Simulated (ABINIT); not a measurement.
# WO3 (Pm-3m): G0W0 with and without spin-orbit coupling

Aim: spinor G0W0 for WO3 (Pm-3m) beside the scalar-relativistic result.

Calculated with ABINIT 10.8.3; PBEsol and many-body steps on it, plane waves.

### 1. The structure

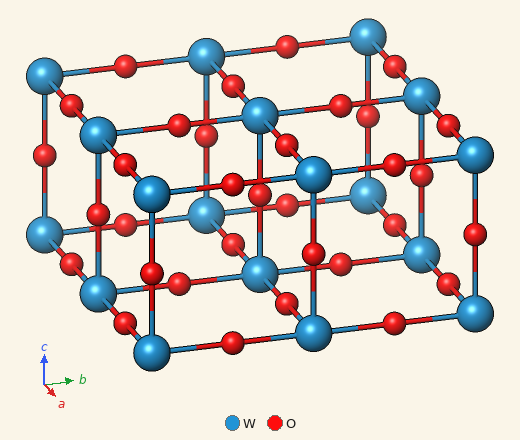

The cell as given, from a free direction (tungsten blue, oxygen red). 2×2×1 cells are drawn. Some periodic images of atoms are drawn too.

The cell and positions are those that the Materials Project relaxed with its own functionals (PBE, PBE+U or r2SCAN), kept fixed. Spin-orbit coupling is left out unless a step names it.

### 2. Empty states on the mesh, 4×4×4 mesh, 47 bands

This step: ABINIT 10.8.3; DFT, PBEsol, plane waves, norm-conserving pseudopotentials.

The sums over transitions need many empty states on a uniform mesh; this step solves for them.

The input, run.abi:

```
acell 3*1.0 Angstrom
rprim 
  3.806204750000 0.000000000000 0.000000000000
  0.000000000000 3.806204750000 0.000000000000
  0.000000000000 0.000000000000 3.806204750000
ntypat 2
znucl 74 8
natom 4
typat 1 2 2 2
xred 
  0.000000000000 0.000000000000 0.000000000000
  0.000000000000 0.000000000000 0.500000000000
  0.000000000000 0.500000000000 0.000000000000
  0.500000000000 0.000000000000 0.000000000000
pp_dirpath "pseudos"
pseudos "W.upf, O.upf"
ecut 36
ngkpt 4 4 4
nshiftk 1
shiftk 0 0 0
kptopt 1
chksymbreak 0
iscf -2
irdden 1
istwfk *1
nband 47
nbdbuf 4
tolwfr 1e-09
nstep 60
prtvol 0
indata_prefix "in"
outdata_prefix "out"
tmpdata_prefix "tmp"
```

Launch:

```sh
$ OMP_NUM_THREADS=1 mpirun -n 8 abinit run.abi > log
```

Numbers of over 12 decimals in the logs are rounded to 6 here.

Log:

```text
.Version 10.8.3 of ABINIT. v10.8.2 released Aug 2026.

 Symmetries : space group Pm -3 m (#221); Bravais cP (primitive cubic)
[... echo of the input left out ...]
== DATASET  1 ==================================================================
-   mpi_nproc: 8, omp_nthreads: 1 (-1 if OMP is not activated)
-    --> not optimal distribution: autoparal keyword recommended in input file <--

--- !DatasetInfo
iteration_state: {dtset: 1, }
dimensions: {natom: 4, nkpt: 10, mband: 47, nsppol: 1, nspinor: 1, nspden: 1, mpw: 3887, }
cutoff_energies: {ecut:  36.0, pawecutdg:  -1.0, }
[...]
0.66206    0.75225    0.75225    0.75225    0.93740    0.93740    0.93740    1.01749
   1.07276    1.08039    1.08039    1.08039    1.10648    1.10648    1.10648    1.23152
   1.23152    1.23152    1.50574    1.50574    1.50574    1.51097    1.51097
 prteigrs : prtvol=0 or 1, do not print more k-points.

== END DATASET(S) ==============================================================
================================================================================

 -outvars: echo values of variables after computation  --------
            nband          47
             nkpt          10
          spgroup         221
 [... the other variables as echoed above ...]

 Calculation completed.
```

The job ended after 13 s (8 MPI ranks of Arm Neoverse V1, shared host; peak memory 0.49 GiB).

Numbers from this step:

```yaml
gap: 0.5856 eV
k_of_the_valence_top: 0.5, 0.5, 0.5
k_of_the_conduction_bottom: 0, 0, 0
least_direct_gap: 1.637 eV
k_points_computed: 10
lowest_point_of_the_top_converged_band_above_the_valence_top: 31.55 eV
```

On this mesh the gap is 0.586 eV.

The density comes from a self-consistent run that is not shown.

### 3. Screening, 4×4×4 mesh, 43 bands, screening to 98 eV

The RPA dielectric matrix is built and inverted for each q.

This step: RPA screening on PBEsol, plane waves, norm-conserving pseudopotentials.

run.abi, as its differences from that of step 2:

```diff
@@ -22,10 +22,11 @@
 chksymbreak 0
-iscf -2
-irdden 1
 istwfk *1
-nband 47
-nbdbuf 4
-tolwfr 1e-09
-nstep 60
-prtvol 0
+occopt 1
+irdwfk 1
+optdriver 3
+nband 43
+ecuteps 3.6
+inclvkb 0
+awtr 1
+symchi 1
 indata_prefix "in"
```

Log:

```text
.Version 10.8.3 of ABINIT. v10.8.2 released Aug 2026.

 Symmetries : space group Pm -3 m (#221); Bravais cP (primitive cubic)
[... echo of the input left out ...]
== DATASET  1 ==================================================================
-   mpi_nproc: 8, omp_nthreads: 1 (-1 if OMP is not activated)

--- !DatasetInfo
iteration_state: {dtset: 1, }
dimensions: {natom: 4, nkpt: 10, mband: 43, nsppol: 1, nspinor: 1, nspden: 1, mpw: 3887, }
cutoff_energies: {ecut:  36.0, pawecutdg:  -1.0, }
electrons: {nelect:   3.20000000E+01, charge:   0.00000000E+00, occopt:   1.00000000E+00, tsmear:   1.00000000E-02, }

 SCREENING: Calculation of the susceptibility and dielectric matrices

 Based on a program developped by R.W. Godby, V. Olevano, G. Onida, and L. Reining.
 Incorporated in ABINIT by V. Olevano, G.-M. Rignanese, and M. Torrent.
.Using double precision arithmetic ; gwpc =  8

[... cell and pseudopotentials left out ...]
--------------------------------------------------------------------------------

 ==== K-mesh for the wavefunctions ====
 Number of points in the irreducible wedge :    10
[... list of points left out ...]
 Together with 48 symmetry operations and time-reversal symmetry
 yields    64 points in the full Brillouin Zone.

 ==== Q-mesh for the screening function ====
 Number of points in the irreducible wedge :    10
[... list of points left out ...]
 Together with 48 symmetry operations and time-reversal symmetry
 yields    64 points in the full Brillouin Zone.

 setmesh: FFT mesh size selected  =    25x   25x   25
          total number of points  =        15625

 vcoul_init : cutoff-mode = AUXILIARY_FUNCTION
 q-points for optical limit:   1
     1)      0.000010    0.000020    0.000030

- screening: taking advantage of time-reversal symmetry
- Maximum band index for partially occupied states nbvw = 16
- Remaining bands to be divided among processors   nbcw = 27
- Number of bands treated by each node ~3

 Number of electrons calculated from density =   32.0000; Expected =   32.0000
 average of density, n =  0.085996
 r_s =    1.4054
 omega_plasma =   28.2875 [eV]

 calculating chi0 at frequencies [eV] :
  1    0.000000E+00    0.000000E+00
  2    0.000000E+00    2.828747E+01

--------------------------------------------------------------------------------
  q-point number  1        q = ( 0.000000, 0.000000, 0.000000) [r.l.u.]
--------------------------------------------------------------------------------
[... chi0 elements left out ...]
 For q-point:  0.000010 0.000020 0.000030
  dielectric constant =  15.9007
  dielectric constant without local fields =  16.5302

  Average fulfillment of the sum rule on Im[epsilon] for q-point    1 :     34.75  [%]
[... wings left out ...]
  q-point number  2        q = ( 0.250000, 0.000000, 0.000000) [r.l.u.]
--------------------------------------------------------------------------------
[... chi0 elements left out ...]
  Average fulfillment of the sum rule on Im[epsilon] for q-point    2 :     59.86  [%]

 [... 8 further q-points ...]
```

Run time: 6.1 s. Hardware: 8 MPI ranks; peak memory 1 GiB.

Numbers from this step:

| Item | Value |
| --- | --- |
| ε∞ with local fields, on this mesh, along the program's q direction | 15.90 |
| the same without local fields | 16.53 |
| plasma frequency | 28.29 eV |
| plane waves in the screening matrix | 123 |

Local fields lower ε∞ by 4 %. On a Γ-centred mesh this coarse the value itself is usually too large, while a short band sum pulls it down.

### 4. Scalar-relativistic

The self-energy is evaluated for the states that the input lists, and the levels follow from it, in one-shot runs by the linearised quasiparticle equation.

This step: G0W0 on PBEsol, plane waves, norm-conserving pseudopotentials.

run.abi, as its differences from that of step 3:

```diff
@@ -25,8 +25,17 @@
 irdwfk 1
-optdriver 3
+optdriver 4
 nband 43
+gwcalctyp 0
+ecutsigx 36
+symsigma 1
+nkptgw 2
+kptgw 
+  0.5000000000 0.5000000000 0.5000000000
+  0.0000000000 0.0000000000 0.0000000000
+bdgw 
+  14 19
+  14 19
 ecuteps 3.6
-inclvkb 0
-awtr 1
-symchi 1
+irdscr 1
+ppmodel 1
 indata_prefix "in"
```

Log:

```text
.Version 10.8.3 of ABINIT. v10.8.2 released Aug 2026.

 Symmetries : space group Pm -3 m (#221); Bravais cP (primitive cubic)
[... echo of the input left out ...]
== DATASET  1 ==================================================================
-   mpi_nproc: 8, omp_nthreads: 1 (-1 if OMP is not activated)

--- !DatasetInfo
iteration_state: {dtset: 1, }
dimensions: {natom: 4, nkpt: 10, mband: 43, nsppol: 1, nspinor: 1, nspden: 1, mpw: 3887, }
cutoff_energies: {ecut:  36.0, pawecutdg:  -1.0, }
electrons: {nelect:   3.20000000E+01, charge:   0.00000000E+00, occopt:   1.00000000E+00, tsmear:   1.00000000E-02, }

 SIGMA: Calculation of the GW corrections

 Based on a program developped by R.W. Godby, V. Olevano, G. Onida, and L. Reining.
 Incorporated in ABINIT by V. Olevano, G.-M. Rignanese, and M. Torrent.
.Using double precision arithmetic ; gwpc =  8

[... cell and pseudopotentials left out ...]
--------------------------------------------------------------------------------

 ==== K-mesh for the wavefunctions ====
 Number of points in the irreducible wedge :    10
[... list of points left out ...]
 Together with 48 symmetry operations and time-reversal symmetry
 yields    64 points in the full Brillouin Zone.

 ==== Q-mesh for screening function ====
 Number of points in the irreducible wedge :    10
[... list of points left out ...]
 Together with 48 symmetry operations and time-reversal symmetry
 yields    64 points in the full Brillouin Zone.

 vcoul_init : cutoff-mode = AUXILIARY_FUNCTION
 q-points for optical limit:   1
     1)      0.000010    0.000020    0.000030
 setmesh: FFT mesh size selected  =    40x   40x   40
          total number of points  =        64000

 Number of electrons calculated from density =   32.0000; Expected =   32.0000
 average of density, n =  0.085996
 r_s =    1.4054
 omega_plasma =   28.2875 [eV]

 === KS Band Gaps ===
  >>>> For spin  1
   Minimum direct gap =   1.6371 [eV], located at k-point      :   0.0000  0.0000  0.0000
   Fundamental gap    =   0.5854 [eV], Top of valence bands at :   0.5000  0.5000  0.5000
                                       Bottom of conduction at :   0.0000  0.0000  0.0000
 SIGMA fundamental parameters:
 PLASMON POLE MODEL  1
 number of plane-waves for SigmaX                 3887
 number of plane-waves for SigmaC and W            123
 number of plane-waves for wavefunctions          3887
 number of bands                                    43
 number of independent spin polarizations            1
 number of spinorial components                      1
 number of k-points in IBZ                          10
 number of q-points in IBZ                          10
 number of symmetry operations                      48
 number of k-points in BZ                           64
 number of q-points in BZ                           64
 number of frequencies for dSigma/dE                 9
 frequency step for dSigma/dE [eV]                0.25
 number of omega for Sigma on real axis              0
 max omega for Sigma on real axis  [eV]           0.00
 zcut for avoiding poles [eV]                     0.10

 EPSILON^-1 parameters (SCR file):
 dimension of the eps^-1 matrix on file            123
 dimension of the eps^-1 matrix used               123
 number of plane-waves for wavefunctions          3887
 number of bands                                    43
 number of q-points in IBZ                          10
 number of frequencies                               2
 number of real frequencies                          1
 number of imag frequencies                          1

 matrix elements of self-energy operator (all in [eV])

 Perturbative Calculation

--- !SelfEnergy_ee
iteration_state: {dtset: 1, }
kpoint     : [   0.500,    0.500,    0.500, ]
spin       : 1
KS_gap     :    5.511
QP_gap     :    6.889
Delta_QP_KS:    1.379
data: !SigmaeeData |
     Band     E0 <VxcDFT>   SigX SigC(E0)      Z dSigC/dE  Sig(E)    E-E0       E
       14   3.722 -20.343 -25.363   5.624   0.747  -0.339 -19.892   0.451   4.173
       15   3.722 -20.343 -25.363   5.624   0.747  -0.339 -19.892   0.451   4.173
       16   3.722 -20.343 -25.363   5.624   0.747  -0.339 -19.892   0.451   4.173
       17   9.233 -19.301 -12.428  -4.465   0.759  -0.317 -17.472   1.830  11.062
       18   9.233 -19.301 -12.428  -4.465   0.759  -0.317 -17.472   1.830  11.062
       19   9.233 -19.301 -12.428  -4.465   0.759  -0.317 -17.472   1.830  11.062

--- !SelfEnergy_ee
iteration_state: {dtset: 1, }
kpoint     : [   0.000,    0.000,    0.000, ]
spin       : 1
KS_gap     :    1.637
QP_gap     :    2.746
Delta_QP_KS:    1.108
data: !SigmaeeData |
     Band     E0 <VxcDFT>   SigX SigC(E0)      Z dSigC/dE  Sig(E)    E-E0       E
[...]
17   4.307 -16.432 -11.412  -3.184   0.809  -0.237 -14.948   1.484   5.792
       18   4.307 -16.432 -11.412  -3.184   0.809  -0.237 -14.948   1.484   5.792
       19   4.307 -16.432 -11.412  -3.184   0.809  -0.237 -14.948   1.484   5.792

== END DATASET(S) ==============================================================
================================================================================

 -outvars: echo values of variables after computation  --------
           etotal      0.0000000000E+00
            nband          43
             nkpt          10
          spgroup         221
 [... the other variables as echoed above ...]

 Calculation completed.
```

Wall time 3.4 s (8 MPI ranks); peak memory 0.9 GiB; 26 s of CPU time.

Numbers from this step:

- G0W0 gap on the points computed: 1.619 eV
- starting gap on the mesh: 0.5856 eV
- k of the valence top: 0.5, 0.5, 0.5
- k of the conduction bottom: 0, 0, 0
- Z at the valence top: 0.747
- Z at the conduction bottom: 0.809
- least direct G0W0 gap on the computed points: 2.746 eV

The gap on the mesh goes from 0.59 eV to 1.62 eV, a correction of +1.03 eV.

### 5. Empty states on the mesh, 4×4×4 mesh, 94 bands

This step: DFT, PBEsol with spin-orbit coupling, plane waves, norm-conserving pseudopotentials.

run.abi, as its differences from that of step 4:

```diff
@@ -17,2 +17,3 @@
 ecut 36
+nspinor 2
 ngkpt 4 4 4
@@ -22,20 +23,10 @@
 chksymbreak 0
+iscf -2
+irdden 1
 istwfk *1
-occopt 1
-irdwfk 1
-optdriver 4
-nband 43
-gwcalctyp 0
-ecutsigx 36
-symsigma 1
-nkptgw 2
-kptgw 
-  0.5000000000 0.5000000000 0.5000000000
-  0.0000000000 0.0000000000 0.0000000000
-bdgw 
-  14 19
-  14 19
-ecuteps 3.6
-irdscr 1
-ppmodel 1
+nband 94
+nbdbuf 8
+tolwfr 1e-09
+nstep 60
+prtvol 0
 indata_prefix "in"
```

Log:

```text
.Version 10.8.3 of ABINIT. v10.8.2 released Aug 2026.

 Symmetries : space group Pm -3 m (#221); Bravais cP (primitive cubic)
[... echo of the input left out ...]
== DATASET  1 ==================================================================
-   mpi_nproc: 8, omp_nthreads: 1 (-1 if OMP is not activated)
-    --> not optimal distribution: autoparal keyword recommended in input file <--

--- !DatasetInfo
iteration_state: {dtset: 1, }
dimensions: {natom: 4, nkpt: 10, mband: 94, nsppol: 1, nspinor: 2, nspden: 1, mpw: 3887, }
cutoff_energies: {ecut:  36.0, pawecutdg:  -1.0, }
[...]
1.10661    1.10661    1.10661    1.10661    1.10682    1.10682    1.22895    1.22895
   1.22895    1.22895    1.23848    1.23848    1.47878    1.47878    1.51136    1.51136
   1.51136    1.51136    1.51631    1.51631    1.51631    1.51631
 prteigrs : prtvol=0 or 1, do not print more k-points.

== END DATASET(S) ==============================================================
================================================================================

 -outvars: echo values of variables after computation  --------
            nband          94
             nkpt          10
          spgroup         221
 [... the other variables as echoed above ...]

 Calculation completed.
```

Run time: 93 s. Hardware: 8 MPI ranks; peak memory 0.64 GiB; 12 min of CPU time.

Numbers from this step:

```yaml
gap: 0.3532 eV
k_of_the_valence_top: 0.5, 0.5, 0.5
k_of_the_conduction_bottom: 0, 0, 0
least_direct_gap: 1.349 eV
k_points_computed: 10
lowest_point_of_the_top_converged_band_above_the_valence_top: 31.53 eV
```

On this mesh the gap is 0.353 eV.

The density comes from a self-consistent run that is not shown, made with spin-orbit coupling and fully relativistic files.

### 6. Screening, 4×4×4 mesh, 86 bands, screening to 98 eV

This step: RPA screening on PBEsol with spin-orbit coupling, plane waves, norm-conserving pseudopotentials.

run.abi, as its differences from that of step 5:

```diff
@@ -23,10 +23,11 @@
 chksymbreak 0
-iscf -2
-irdden 1
 istwfk *1
-nband 94
-nbdbuf 8
-tolwfr 1e-09
-nstep 60
-prtvol 0
+occopt 1
+irdwfk 1
+optdriver 3
+nband 86
+ecuteps 3.6
+inclvkb 0
+awtr 1
+symchi 1
 indata_prefix "in"
```

Log:

```text
.Version 10.8.3 of ABINIT. v10.8.2 released Aug 2026.

 Symmetries : space group Pm -3 m (#221); Bravais cP (primitive cubic)
[... echo of the input left out ...]
== DATASET  1 ==================================================================
-   mpi_nproc: 8, omp_nthreads: 1 (-1 if OMP is not activated)

--- !DatasetInfo
iteration_state: {dtset: 1, }
dimensions: {natom: 4, nkpt: 10, mband: 86, nsppol: 1, nspinor: 2, nspden: 1, mpw: 3887, }
cutoff_energies: {ecut:  36.0, pawecutdg:  -1.0, }
electrons: {nelect:   3.20000000E+01, charge:   0.00000000E+00, occopt:   1.00000000E+00, tsmear:   1.00000000E-02, }

 SCREENING: Calculation of the susceptibility and dielectric matrices

 Based on a program developped by R.W. Godby, V. Olevano, G. Onida, and L. Reining.
 Incorporated in ABINIT by V. Olevano, G.-M. Rignanese, and M. Torrent.
.Using double precision arithmetic ; gwpc =  8

[... cell and pseudopotentials left out ...]
--------------------------------------------------------------------------------

 ==== K-mesh for the wavefunctions ====
 Number of points in the irreducible wedge :    10
[... list of points left out ...]
 Together with 48 symmetry operations and time-reversal symmetry
 yields    64 points in the full Brillouin Zone.

 ==== Q-mesh for the screening function ====
 Number of points in the irreducible wedge :    10
[... list of points left out ...]
 Together with 48 symmetry operations and time-reversal symmetry
 yields    64 points in the full Brillouin Zone.

 setmesh: FFT mesh size selected  =    25x   25x   25
          total number of points  =        15625

 vcoul_init : cutoff-mode = AUXILIARY_FUNCTION
 q-points for optical limit:   1
     1)      0.000010    0.000020    0.000030

- screening: taking advantage of time-reversal symmetry
- Maximum band index for partially occupied states nbvw = 32
- Remaining bands to be divided among processors   nbcw = 54
- Number of bands treated by each node ~6

 Number of electrons calculated from density =   32.0000; Expected =   32.0000
 average of density, n =  0.085996
 r_s =    1.4054
 omega_plasma =   28.2875 [eV]

 calculating chi0 at frequencies [eV] :
  1    0.000000E+00    0.000000E+00
  2    0.000000E+00    2.828747E+01

--------------------------------------------------------------------------------
  q-point number  1        q = ( 0.000000, 0.000000, 0.000000) [r.l.u.]
--------------------------------------------------------------------------------
[... chi0 elements left out ...]
 For q-point:  0.000010 0.000020 0.000030
  dielectric constant =  17.5259
  dielectric constant without local fields =  18.2181

  Average fulfillment of the sum rule on Im[epsilon] for q-point    1 :     34.82  [%]
[... wings left out ...]
  q-point number  2        q = ( 0.250000, 0.000000, 0.000000) [r.l.u.]
--------------------------------------------------------------------------------
[... chi0 elements left out ...]
  Average fulfillment of the sum rule on Im[epsilon] for q-point    2 :     60.91  [%]

 [... 8 further q-points ...]
```

It took 36 s on 8 MPI ranks; peak memory 2.4 GiB; 4.8 min of CPU time.

Numbers from this step:

* ε∞ with local fields, on this mesh, along the program's q direction: 17.53
* the same without local fields: 18.22
* plasma frequency: 28.29 eV
* plane waves in the screening matrix: 123

(Part 1 of 2 ends here.)

[Paths, hosts, dates, memory and timing lines, banners, echoed tables and standing remarks are left out of the program output.]

[Logs are printed without paths, hosts, clocks, repeated set-up lines and the standing remarks that a program may print on its own settings, such as how far it seeks lower states.]

[Runs of the session that timed out or met a known fault of the program may be left out.]

[Hosts, paths, dates, database ids (printed as entryN), source tags and the programs' standing remarks are cut or masked in the printed files.]

[G0W0 gaps are taken among the corrected bands and points alone; a level outside them can change the order at an edge.]

[Where the unnamed code stands beside ABINIT at settings called matched, ABINIT's density can come from a denser mesh and the files from another edition; pairs whose starting gaps differed by over 0.03 eV were left out, so agreement reads better than it is.]
